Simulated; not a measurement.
System: HgBr₂, space group Cmc2_1 (No. 36).

Input file:
```
crystal:
  lattice:
    - [2.2045069256, -3.4292334057, 0.0]
    - [2.2045069256, 3.4292334057, 0.0]
    - [0.0, 0.0, 12.5152040388]
  atoms:
    - { symbol: Hg, position: [0.8380692734, 0.1619307266, 0.4959976141] }
    - { symbol: Hg, position: [0.1619307266, 0.8380692734, 0.9959976141] }
    - { symbol: Br, position: [0.1118762998, 0.8881237002, 0.364380784] }
    - { symbol: Br, position: [0.8881237002, 0.1118762998, 0.864380784] }
    - { symbol: Br, position: [0.435923718, 0.564076282, 0.1276216019] }
    - { symbol: Br, position: [0.564076282, 0.435923718, 0.6276216019] }
kpoints:
  mp_grid: { grid: [6, 6, 2] }
hamiltonian:
  xc: r2scan
scf:
  occupations: { method: fixed }
dielectric: {}
```

Command:
```bash
dft run input.yaml --threads 2 --pin off --max-ram 18432MiB --backend cpu --events-out ev --progress --plain --runs-dir out
```

How it was computed, with an electronic-structure code: Born effective charges by linear response at the zone centre, in units of the proton charge, Cartesian axes of the given cell; DFT, r2SCAN, plane waves, PAW. Level: r2SCAN, no spin polarisation.

periodic directions 3; potentials PAW; wave cutoff 500 eV; k mesh 6×6×2.

Describe the result: the mean Born effective charge of each atom. The cases: Hg 1; Hg 2; Br 1; Br 2; Br 3; Br 4.

Hg 1 and Hg 2 share the largest size, 2.07 e, and the charges add up to 0.00 e. Hg 1 and Hg 2 are equally anisotropic; for Hg 1: its diagonal components run from 1.51 to 2.63 e. The Born charge xx, in e, is 2.066 for Hg 1, 2.066 for Hg 2, −1.078 for Br 1, −1.078 for Br 2, −0.988 for Br 3 and −0.988 for Br 4. The Born charge zz, in e, is 1.511 for Hg 1, 1.511 for Hg 2, −0.699 for Br 1, −0.699 for Br 2, −0.812 for Br 3 and −0.812 for Br 4.

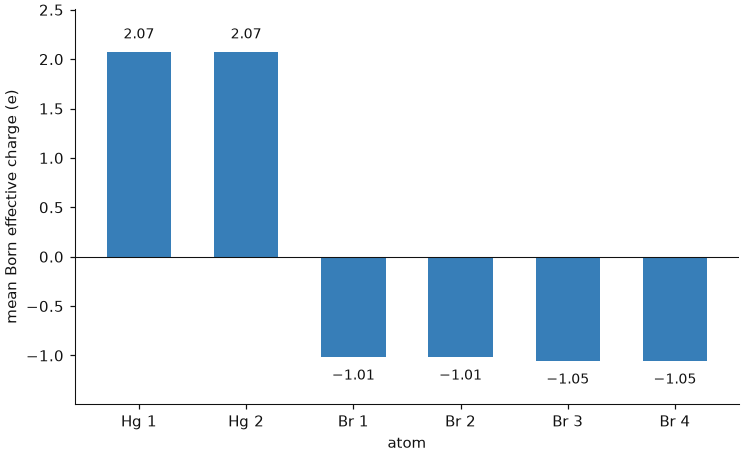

A run of the calculation behind this (6 atoms in its input) took 3.5 min (wall time) on 2 threads of AMD EPYC 7R13 (Zen 3), with a peak memory of 2.9 GiB. The host was shared with other jobs. The program was a development build.
